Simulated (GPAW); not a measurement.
# XANES of NbRu at the Nb L₃ edge

NbRu (space group Pm3̄m, No. 221), with a = 3.184 Å. The absorbing Nb atom has eight Ru at 2.76 Å and six Nb at 3.18 Å as nearest neighbours. GPAW gave the spectrum, with LDA and dipole transitions into the empty bands. One of the 18 atoms of the repeated cell carries a core hole, and the excited electron sits in the lowest empty state. The lines are broadened by a Gaussian of 1.66 eV full width that widens to 3.5 eV at 25 eV.

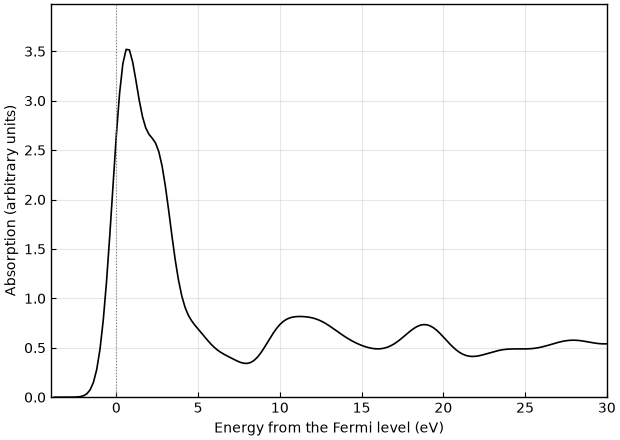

An L₃ edge shows transitions from the 2p level into empty d and, weakly, s states on the absorbing atom. The curve peaks 0.7 eV above the Fermi level, with others at 11.2 eV, 18.8 eV and 28.0 eV. Half of the greatest height is reached at −0.3 eV. The L₂ edge, which follows at higher energy, isn't included. With holes 7.1 Å apart the shape may not be converged with the size of the cell.

Values given without a source come from calculations.

What the underlying runs cost (GPAW, LDA, NbRu, cutoff 430 eV), all on 4 MPI ranks of Arm Neoverse V2, shared host:

| run | atoms | k-mesh | spectrum's k-mesh | empty bands | core hole | wall time |
| --- | --- | --- | --- | --- | --- | --- |
| SCF | 2 | 8×8×8 | – | – | – | 7.3 s |
| core-level spectrum | 18 | 4×4×4 | 4×4×4 | 265 | XCH | 10 min |
